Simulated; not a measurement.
**AlN (P6_3mc): Au_Al, q = +1**

How does the lattice of AlN (P6_3mc) respond to Au_Al at charge +1, and which states lie at the filling edge? The model is a cell of 72 host atoms with 1 Al taken out and 1 Au put in.

Method: plane-wave PAW DFT, r2SCAN; relaxation and single points of a defect supercell at fixed charge in a uniform background.

## Step 1: The starting structure

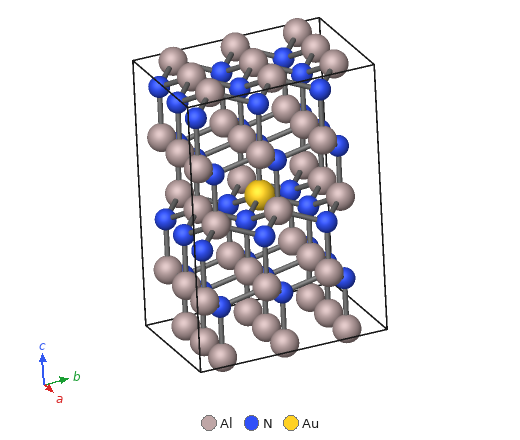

The cell as given, from a free direction (aluminium light grey, nitrogen blue, gold yellow). Some periodic images of atoms are drawn too.

The cell holds 72 atoms: 35 Al, 36 N and 1 Au. Cell: a = 9.320 Å, b = 9.320 Å, c = 9.956 Å, α = 90.0°, β = 90.0°, γ = 120.0°. It derives from AlN (space group P6_3mc). Nearest the centre at fractional (0.444, 0.556, 0.500): Au34 at 0.00 Å, N11 at 1.89 Å, N43 at 1.89 Å, N35 at 1.89 Å, N40 at 1.90 Å, Al9 at 3.07 Å, Al13 at 3.07 Å, Al41 at 3.07 Å. The cell carries charge +1.

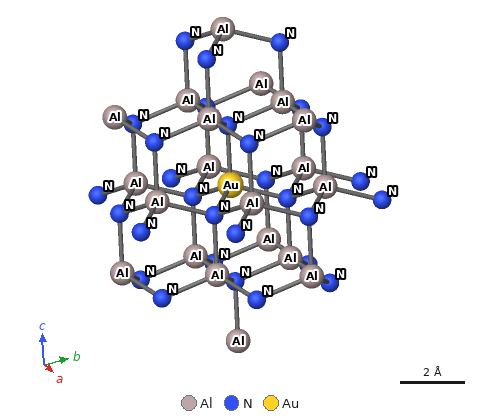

The atoms within 5 Å of the centre.

As a file:

```xyz
72
Lattice="9.3196 0.0000 0.0000 -4.6598 8.0710 0.0000 0.0000 0.0000 9.9565" Properties=species:S:1:pos:R:3 pbc="T T T"
Al    1.5533    0.8968    2.4852
Al    0.0000    1.7936    4.9743
N     1.5533    0.8968    4.3848
N     0.0000    1.7936    1.8957
Al    1.5533    0.8968    7.4634
Al    0.0000    1.7936    9.9525
N     1.5533    0.8968    9.3631
N     0.0000    1.7936    6.8739
Al    0.0000    3.5871    2.4852
Al   -1.5533    4.4839    4.9743
N     0.0000    3.5871    4.3848
N    -1.5533    4.4839    1.8957
Al    0.0000    3.5871    7.4634
Al   -1.5533    4.4839    9.9525
N     0.0000    3.5871    9.3631
N    -1.5533    4.4839    6.8739
Al   -1.5533    6.2774    2.4852
Al   -3.1065    7.1742    4.9743
N    -1.5533    6.2774    4.3848
N    -3.1065    7.1742    1.8957
Al   -1.5533    6.2774    7.4634
Al   -3.1065    7.1742    9.9525
N    -1.5533    6.2774    9.3631
N    -3.1065    7.1742    6.8739
Al    4.6598    0.8968    2.4852
Al    3.1065    1.7936    4.9743
N     4.6598    0.8968    4.3848
N     3.1065    1.7936    1.8957
Al    4.6598    0.8968    7.4634
Al    3.1065    1.7936    9.9525
N     4.6598    0.8968    9.3631
N     3.1065    1.7936    6.8739
Al    3.1065    3.5871    2.4852
Au    1.5533    4.4839    4.9743
N     3.1065    3.5871    4.3848
N     1.5533    4.4839    1.8957
Al    3.1065    3.5871    7.4634
Al    1.5533    4.4839    9.9525
N     3.1065    3.5871    9.3631
N     1.5533    4.4839    6.8739
Al    1.5533    6.2774    2.4852
Al    0.0000    7.1742    4.9743
N     1.5533    6.2774    4.3848
N     0.0000    7.1742    1.8957
Al    1.5533    6.2774    7.4634
Al    0.0000    7.1742    9.9525
N     1.5533    6.2774    9.3631
N     0.0000    7.1742    6.8739
Al    7.7663    0.8968    2.4852
Al    6.2130    1.7936    4.9743
N     7.7663    0.8968    4.3848
N     6.2130    1.7936    1.8957
Al    7.7663    0.8968    7.4634
Al    6.2130    1.7936    9.9525
N     7.7663    0.8968    9.3631
N     6.2130    1.7936    6.8739
Al    6.2130    3.5871    2.4852
Al    4.6598    4.4839    4.9743
N     6.2130    3.5871    4.3848
N     4.6598    4.4839    1.8957
Al    6.2130    3.5871    7.4634
Al    4.6598    4.4839    9.9525
N     6.2130    3.5871    9.3631
N     4.6598    4.4839    6.8739
Al    4.6598    6.2774    2.4852
Al    3.1065    7.1742    4.9743
N     4.6598    6.2774    4.3848
N     3.1065    7.1742    1.8957
Al    4.6598    6.2774    7.4634
Al    3.1065    7.1742    9.9525
N     4.6598    6.2774    9.3631
N     3.1065    7.1742    6.8739
```

Known beforehand: the electronic dielectric constant, (4.49, 4.49, 4.72), and the static one, (8.15, 8.15, 9.65), computed on the host (DFPT, PBEsol, on the r2SCAN cell), and a cell off the functional's own equilibrium shifts the ionic part.

The cell's shortest repeat is 9.3 Å.

The total moment is held at 1 μB.

## Step 2: Geometry, r2SCAN

Random displacements of about 0.05 Å break the site symmetry at the start, so that the relaxation can reach a distorted minimum if there is one. Forces are taken at one point at (¼, ¼, ¼). The cell holds 1 electron fewer than the neutral one, with a uniform background that keeps it neutral on the whole. The electron count is odd, so at least one spin is unpaired; this run locks the moment at 1 μB.

Input file qp1_M1.relax/input.yaml:

```yaml
crystal:
  lattice:
    - [9.31956554, 9.0e-08, 0.0]
    - [-4.65978284, 8.07098046, 0.0]
    - [0.0, 0.0, 9.95647772]
  atoms:
    - { symbol: Al, position: [0.22222222, 0.11111111, 0.24960167] }
    - { symbol: Al, position: [0.11111111, 0.22222222, 0.49960167] }
    - { symbol: "N", position: [0.22222222, 0.11111111, 0.44039833] }
    - { symbol: "N", position: [0.11111111, 0.22222222, 0.19039833] }
    - { symbol: Al, position: [0.22222222, 0.11111111, 0.74960167] }
    - { symbol: Al, position: [0.11111111, 0.22222222, 0.99960167] }
    - { symbol: "N", position: [0.22222222, 0.11111111, 0.94039833] }
    - { symbol: "N", position: [0.11111111, 0.22222222, 0.69039833] }
    - { symbol: Al, position: [0.22222222, 0.44444444, 0.24960167] }
    - { symbol: Al, position: [0.11111111, 0.55555556, 0.49960167] }
    - { symbol: "N", position: [0.22222222, 0.44444444, 0.44039833] }
    - { symbol: "N", position: [0.11111111, 0.55555556, 0.19039833] }
    - { symbol: Al, position: [0.22222222, 0.44444444, 0.74960167] }
    - { symbol: Al, position: [0.11111111, 0.55555556, 0.99960167] }
    - { symbol: "N", position: [0.22222222, 0.44444444, 0.94039833] }
    - { symbol: "N", position: [0.11111111, 0.55555556, 0.69039833] }
    - { symbol: Al, position: [0.22222222, 0.77777778, 0.24960167] }
    - { symbol: Al, position: [0.11111111, 0.88888889, 0.49960167] }
    - { symbol: "N", position: [0.22222222, 0.77777778, 0.44039833] }
    - { symbol: "N", position: [0.11111111, 0.88888889, 0.19039833] }
    - { symbol: Al, position: [0.22222222, 0.77777778, 0.74960167] }
    - { symbol: Al, position: [0.11111111, 0.88888889, 0.99960167] }
    - { symbol: "N", position: [0.22222222, 0.77777778, 0.94039833] }
    - { symbol: "N", position: [0.11111111, 0.88888889, 0.69039833] }
    - { symbol: Al, position: [0.55555556, 0.11111111, 0.24960167] }
    - { symbol: Al, position: [0.44444444, 0.22222222, 0.49960167] }
    - { symbol: "N", position: [0.55555556, 0.11111111, 0.44039833] }
    - { symbol: "N", position: [0.44444444, 0.22222222, 0.19039833] }
    - { symbol: Al, position: [0.55555556, 0.11111111, 0.74960167] }
    - { symbol: Al, position: [0.44444444, 0.22222222, 0.99960167] }
    - { symbol: "N", position: [0.55555556, 0.11111111, 0.94039833] }
    - { symbol: "N", position: [0.44444444, 0.22222222, 0.69039833] }
    - { symbol: Al, position: [0.55555556, 0.44444444, 0.24960167] }
    - { symbol: Au, position: [0.44444444, 0.55555556, 0.49960167] }
    - { symbol: "N", position: [0.55555556, 0.44444444, 0.44039833] }
    - { symbol: "N", position: [0.44444444, 0.55555556, 0.19039833] }
    - { symbol: Al, position: [0.55555556, 0.44444444, 0.74960167] }
    - { symbol: Al, position: [0.44444444, 0.55555556, 0.99960167] }
    - { symbol: "N", position: [0.55555556, 0.44444444, 0.94039833] }
    - { symbol: "N", position: [0.44444444, 0.55555556, 0.69039833] }
    - { symbol: Al, position: [0.55555556, 0.77777778, 0.24960167] }
    - { symbol: Al, position: [0.44444444, 0.88888889, 0.49960167] }
    - { symbol: "N", position: [0.55555556, 0.77777778, 0.44039833] }
    - { symbol: "N", position: [0.44444444, 0.88888889, 0.19039833] }
    - { symbol: Al, position: [0.55555556, 0.77777778, 0.74960167] }
    - { symbol: Al, position: [0.44444444, 0.88888889, 0.99960167] }
    - { symbol: "N", position: [0.55555556, 0.77777778, 0.94039833] }
    - { symbol: "N", position: [0.44444444, 0.88888889, 0.69039833] }
    - { symbol: Al, position: [0.88888889, 0.11111111, 0.24960167] }
    - { symbol: Al, position: [0.77777778, 0.22222222, 0.49960167] }
    - { symbol: "N", position: [0.88888889, 0.11111111, 0.44039833] }
    - { symbol: "N", position: [0.77777778, 0.22222222, 0.19039833] }
    - { symbol: Al, position: [0.88888889, 0.11111111, 0.74960167] }
    - { symbol: Al, position: [0.77777778, 0.22222222, 0.99960167] }
    - { symbol: "N", position: [0.88888889, 0.11111111, 0.94039833] }
    - { symbol: "N", position: [0.77777778, 0.22222222, 0.69039833] }
    - { symbol: Al, position: [0.88888889, 0.44444444, 0.24960167] }
    - { symbol: Al, position: [0.77777778, 0.55555556, 0.49960167] }
    - { symbol: "N", position: [0.88888889, 0.44444444, 0.44039833] }
    - { symbol: "N", position: [0.77777778, 0.55555556, 0.19039833] }
    - { symbol: Al, position: [0.88888889, 0.44444444, 0.74960167] }
    - { symbol: Al, position: [0.77777778, 0.55555556, 0.99960167] }
    - { symbol: "N", position: [0.88888889, 0.44444444, 0.94039833] }
    - { symbol: "N", position: [0.77777778, 0.55555556, 0.69039833] }
    - { symbol: Al, position: [0.88888889, 0.77777778, 0.24960167] }
    - { symbol: Al, position: [0.77777778, 0.88888889, 0.49960167] }
    - { symbol: "N", position: [0.88888889, 0.77777778, 0.44039833] }
    - { symbol: "N", position: [0.77777778, 0.88888889, 0.19039833] }
    - { symbol: Al, position: [0.88888889, 0.77777778, 0.74960167] }
    - { symbol: Al, position: [0.77777778, 0.88888889, 0.99960167] }
    - { symbol: "N", position: [0.88888889, 0.77777778, 0.94039833] }
    - { symbol: "N", position: [0.77777778, 0.88888889, 0.69039833] }
  host:
    repeats: [3, 3, 2]
    atoms:
      - { symbol: Al, position: [0.66666667, 0.33333333, 0.49920333] }
      - { symbol: Al, position: [0.33333333, 0.66666667, 0.99920333] }
      - { symbol: "N", position: [0.66666667, 0.33333333, 0.88079667] }
      - { symbol: "N", position: [0.33333333, 0.66666667, 0.38079667] }
total_charge: 1
basis:
  ecutwfc: 500
  xc_grid: 2
hamiltonian:
  xc: r2scan
  pseudopotentials: { kind: paw, paw: { folder: soft_1 } }
kpoints:
  mp_grid: { grid: [1, 1, 1], shift: [0.25, 0.25, 0.25] }
magnetization:
  spin_polarized: true
  initial_magnetization: 1
  spin_locking: { lock_magnetization: hard }
scf:
  occupations: { method: fixed }
  max_iter: 60
output:
  forces: true
  charged_corrections:
    epsilon: [4.49, 4.49, 4.72]
    static_epsilon: [8.15, 8.15, 9.65]
    defect_position: [0.444444, 0.555556, 0.499602]
relax:
  f_tol: 0.02
  max_steps: 80
  random_displacement: { amplitude: 0.05, seed: 360 }
checkpoint:
  write: "../qp1_M1.relax.run"
  compress: false
  write_wavefunctions: true
  write_every: 100000
```

Launch:

```console
dft run input.yaml --threads 4 --pin off --max-ram 15073MiB --backend cpu --events-out ev --progress --plain --runs-dir out
```

Numbers of over 12 decimals in the logs are rounded to 6 here.

What it wrote:

```text
[... repeated set-up lines and file paths are left out, and long positions are rounded to six places ...]
Warning: This run holds its total moment fixed (magnetization.spin_locking.lock_magnetization: hard) and mixes its density by anderson or broyden (scf.mixing.algorithm, typed or taken by auto). [...]
Engine: dft, aarch64-unknown-linux-gnu
Pseudopotentials: kind: paw
Pseudopotential: Al, paw, valence charge 3, recommended cutoff 500 eV (meta_gga), soft_1/Al.paw
Pseudopotential: N, paw, valence charge 5, recommended cutoff 500 eV (meta_gga), soft_1/N.paw
Pseudopotential: Au, paw, valence charge 19, recommended cutoff 500 eV (meta_gga), soft_1/Au.paw
Functional definition: r2SCAN
  parameter k0 = 0.174
  parameter k1 = 0.065
  parameter a1 = 4.9479
  exchange = r2scan_x(k0 = k0, k1 = k1, a1 = a1)
  correlation = r2scan_c
Crystal: 72 atoms, lattice volume = 748.907 Å³
Basis set: ecut = 500 eV, 18913 PW (Γ), exchange–correlation on 144×144×150 points (8 copies of the dense FFT grid, shifted against one another)
Bands: 224, of which v1, the nominal top of the filled ones, is band 152 counted from 1 (151 counted from 0)
Symmetry: 1 space group operations
k-points: 1
Non-local potential: Al, projectors of the file, l = 0: 2, l = 1: 2, l = 2: 1
Non-local potential: N, projectors of the file, l = 0: 2, l = 1: 2, l = 2: 1
Non-local potential: Au, projectors of the file, l = 0: 3, l = 1: 2, l = 2: 2, l = 3: 1
PAW form: soft (Blöchl's): semilocal exchange-correlation on the pseudo side does not see the compensation charge
PAW frozen core: Al, regenerated for the run's functional (the file was generated under x = pbe(κ = 0.804, μ = 0.219515), c = pbe(β = 0.066725))
PAW frozen core: N, regenerated for the run's functional (the file was generated under x = pbe(κ = 0.804, μ = 0.219515), c = pbe(β = 0.066725))
PAW frozen core: Au, regenerated for the run's functional (the file was generated under x = pbe(κ = 0.804, μ = 0.219515), c = pbe(β = 0.066725))
PAW one-centre angular grid: Al, 302 points (default); XC on 160 Gauss nodes
PAW one-centre angular grid: N, 302 points (default); XC on 160 Gauss nodes
PAW one-centre angular grid: Au, 590 points (default); XC on 160 Gauss nodes
Initial density: superposition of atomic densities (chi_scale 0.1, normalization cell, long waves kept (reshape's long-wave potential 0.03 eV rms))
Starting moments: Σ|m| = 1 μB on 72 of 72 sites
Initial wavefunctions: pseudopotential atomic-orbital guess
Functional: x = r2scan, c = r2scan; τ floored in thin density (d = 2e-4 eV/Å³)
SCF iter   1: F=—  HF=-46087.816368 eV  |F-HF|=—  |Δ(HF+E_count)|=         —  Δρ=7.19e-2 (↑6.97e-2 ↓7.19e-2)  dr2=1.88e2  dr2_τ=5.14e0  dr2_m=2.44e-1  M=1.000 μB ∫|m|=1.017 μB  β_m=1.20  ethr=3.10e-3  ⟨swp⟩=6.0  Hψ=1678  notcnv=0  defer=140
preconditioner: auto → Resta (q_TF=auto, 2.346 Å⁻¹)  ε∞=3.4  [insulator: Δε(μ)=0.163 eV  Ē_g=15.111 eV  n_scr=162 (ndim 8)  ℏωp=23.3 eV  f_vac=0.000  ε∞_Penn≈3.4]
spin=Collinear: Resta preconditioning applied to the charge; magnetization (m = ρ↑ − ρ↓) channel mixes plain (no charge-response kernel on spin).
SCF iter   2: F=—  HF=-46050.285956 eV  |F-HF|=—  |Δ(HF+E_count)|=    3.75e1  Δρ=3.61e-2 (↑3.61e-2 ↓3.56e-2)  dr2=4.76e1  dr2_τ=4.76e-1  dr2_m=2.41e-2  M=1.000 μB ∫|m|=1.100 μB  β_m=1.20  ethr=3.10e-3  ⟨swp⟩=3.0  Hψ=775  notcnv=0  defer=141  κ⁻¹=1.0e0(r=1)
SCF iter   3: F=—  HF=-46045.413411 eV  |F-HF|=—  |Δ(HF+E_count)|=    4.87e0  Δρ=1.84e-2 (↑1.84e-2 ↓1.82e-2)  dr2=6.52e0  dr2_τ=6.63e-2  dr2_m=1.08e-2  M=1.000 μB ∫|m|=1.198 μB  β_m=1.20  ethr=3.10e-3  ⟨swp⟩=3.0  Hψ=764  notcnv=0  defer=141  κ⁻¹=6.3e-2(r=2)
SCF iter   4: F=—  HF=-46046.002766 eV  |F-HF|=—  |Δ(HF+E_count)|=   5.89e-1  Δρ=1.23e-2 (↑1.23e-2 ↓1.21e-2)  dr2=2.27e0  dr2_τ=3.36e-2  dr2_m=3.70e-2  M=1.000 μB ∫|m|=1.602 μB  β_m=1.20  ethr=2.15e-3  ⟨swp⟩=2.0  Hψ=468  notcnv=0  defer=141  κ⁻¹=8.3e-3(r=3)
[...]
Magnetization: 1.0000 μB (152.0000 up, 151.0000 down)
Absolute magnetization: 1.1739 μB (∫|ρ↑−ρ↓|, with the PAW one-centre terms)
Spin contamination: 0.0069 ħ² per cell (⟨S²⟩ above its minimum at these occupations)
Per-site moments (μB) at R_I (Å): [(-2.1245607641775984e-5, 0.776239), (0.000257548, 0.747307), (0.000716774, 0.773250), [... 69 left out ...]
Free energy (F): -46050.550902 eV
Harris-Foulkes:  -46050.550902 eV  (|F-HF|=1.19e-8)
Internal energy: -46050.550902 eV  (E = F + TS)
E sigma→0 (E₀):  -46050.550902 eV
Fermi energy:    7.471528 (↑ 7.465866, ↓ 7.471528) eV
--- Per-component energies (eV) ---
  E_band       = 5.386352
  E_kinetic    = 6217.274361
  E_local      = -11293.842738  (includes V_loc(G=0)·N_el)
  E_nonlocal   = 1662.115024
  E_hartree    = 4476.849135
  E_xc         = -3626.548226
  E_vxc        = -4488.193502  (∫ρ·V_xc dr)
  E_paw        = -31057.542983  (= ΣΔE_a)
  E_vpaw       = -1289.983473  (= ΣTr[D̂ρ^β])
  E_aug_tail   = 0.000581  (compensation charges beyond the density's cutoff)
  E_vtau       = 244.316885  (kinetic-family band-sum trace: ∫τ·v_τ [+ j·A + Jᵃ·Aᵃ] dr)
  E_ewald      = -12425.511491
  E_core_change = -3.344564  (= ΣΔE_core)
  E_smearing   = -0.000000  (= −TS)
  E_closure    = -0.000000  (closes the sum)
  E_deformation_potential = 17.481612  (in the stress; not in F)
  Σ components = -46050.550902   (vs F -46050.550902, Δ=0.00e0)
--- Forces (eV/Å), atoms counted from 1 ---
  atom   1  Al     0.00720041    -0.00092952     0.00066656
  atom   2  Al     0.00133011    -0.00449901     0.00514813
  [... 6 atoms left out ...]
  atom   9  Al    -0.00386578     0.00539230    -0.00147356
  [... 1 atom left out ...]
  atom  11  N     -0.00089822     0.01098822    -0.00079017
  [... 1 atom left out ...]
  atom  13  Al     0.00511468     0.01289740     0.00384001
  [... 20 atoms left out ...]
  atom  34  Au     0.00672473    -0.00281882    -0.00120931
  atom  35  N     -0.00076022     0.01313529     0.00526338
  [... 1 atom left out ...]
  atom  37  Al    -0.00227375     0.00604146     0.00143055
  [... 2 atoms left out ...]
  atom  40  N     -0.00710625    -0.01114497     0.00767386
  atom  41  Al    -0.00246854     0.00117208     0.00048710
  [... 1 atom left out ...]
  atom  43  N      0.00698699    -0.00958658    -0.00891434
  [... 1 atom left out ...]
  atom  45  Al     0.00191146    -0.00893795    -0.00116019
  [... 27 atoms left out ...]
  max |Σ_I F_I| component: 4.41e-2 eV/Å
--- Charged-cell corrections in eV (Makov–Payne, q = +1.000 e, ε = [8.150, 8.150, 9.650]) ---
  F (periodic)     = -46050.550902  (uncorrected; the corrections below are reported, never added to it)
  E_corr1          = +0.262777  (monopole, q²α_M/2ε̄L, of the cell on which ε is isotropic)
  F Makov-Payne    = -46050.288124  (F + E_corr1; no measured alignment; for a localised charge, not one spread in a band: unchecked)
  no potential alignment in this run, which stands beside a crystal: run the host's input off dft write-host-input, and read the two finished runs by dft place-levels (neither reads a slab, a wire or a sheet, whose cell leaves a vacuum)
--- Band table (eV) ---
  k-point 0 ↑: bands = ["-100.5254", "-51.4523", "-51.2799", "-51.1204", [... 216 left out ...] "18.1272", "18.1848", "18.2462", "18.3527"]
  k-point 0 ↓: bands = ["-100.3677", "-51.3101", "-51.1652", "-50.8194", [... 216 left out ...] "18.1517", "18.1948", "18.2605", "18.3686"]
--- Relaxed structure (14 steps of the walk, 13 accepted, 0 SCFs on fresh bases) ---
  F+E_penalty+E_count = -46050.55090158 eV   max|allowed force component| = 1.868e-2 eV/Å
  atoms:
    - { symbol: Al, position: [0.222271, 0.109477, 0.248974] }
    - { symbol: Al, position: [0.104750, 0.210113, 0.503103] }
    [... 6 atoms left out ...]
    - { symbol: Al, position: [0.213493, 0.436971, 0.246447] }
    [... 1 atom left out ...]
    - { symbol: N, position: [0.186467, 0.417722, 0.437084] }
    [... 1 atom left out ...]
    - { symbol: Al, position: [0.215325, 0.440752, 0.751193] }
    [... 20 atoms left out ...]
    - { symbol: Au, position: [0.431758, 0.568241, 0.485201] }
    - { symbol: N, position: [0.566906, 0.432883, 0.433780] }
    [... 1 atom left out ...]
    - { symbol: Al, position: [0.556581, 0.443549, 0.749049] }
    [... 2 atoms left out ...]
    - { symbol: N, position: [0.441952, 0.558620, 0.695879] }
    - { symbol: Al, position: [0.562999, 0.786457, 0.246598] }
    [... 1 atom left out ...]
    - { symbol: N, position: [0.582303, 0.813606, 0.437384] }
    [... 1 atom left out ...]
    - { symbol: Al, position: [0.559506, 0.785027, 0.751203] }
    [... 27 atoms left out ...]
[key lines of the parts left out:]
SCF converged after 2 iterations
```

It took 5.7 min on 4 threads of Arm Neoverse V2, shared host; peak memory 2.8 GiB; 23 min of CPU time.

[end of part 1 of 2]

[Logs are printed without paths, hosts, clocks, repeated set-up lines and the standing remarks that a program may print on its own settings, such as how far it seeks lower states.]

[Hosts, paths, dates, database ids (printed as entryN), source tags and the programs' standing remarks are cut or masked in the printed files.]

[A defect's name tells the site on which it was built; relaxed atoms can leave that site.]

[For some hosts the program warned that the k-mesh of the response run may be too coarse for force constants and the static dielectric constant; such warnings are not shown here.]
